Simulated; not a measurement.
# The crystal structure of CsI

CsI in the cubic space group Pm3̄m, with a = 4.666 Å. This is the relaxed structure, by PBE.

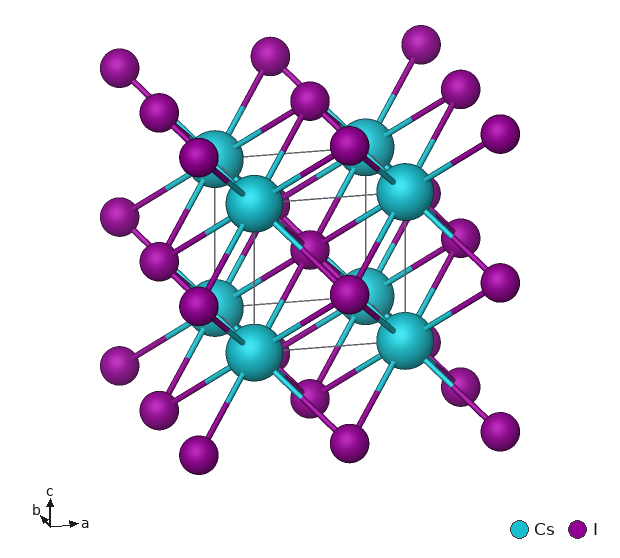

The frame is the conventional cell. Atoms beyond the cell are drawn where they complete the neighbours of those inside.

## Questions

1. By how many I atoms is Cs surrounded, and in which shape?
2. And seen from I: to which atoms is it bound?
3. Which formula do these two numbers give?

## Answers

1. Eight I, at the corners of a regular cube, 4.04 Å away.
2. To eight Cs.
3. Each Cs has 8 bonds to I and each I has 8 to Cs, so there is 8/8 = 1 I for each Cs: CsI.

Cost of the run (cell relaxation, PBE, CsI, 2 atoms, k-mesh 6×6×6, cutoff 520 eV): 2.7 s of wall time on 4 threads of Arm Neoverse V2, shared host.
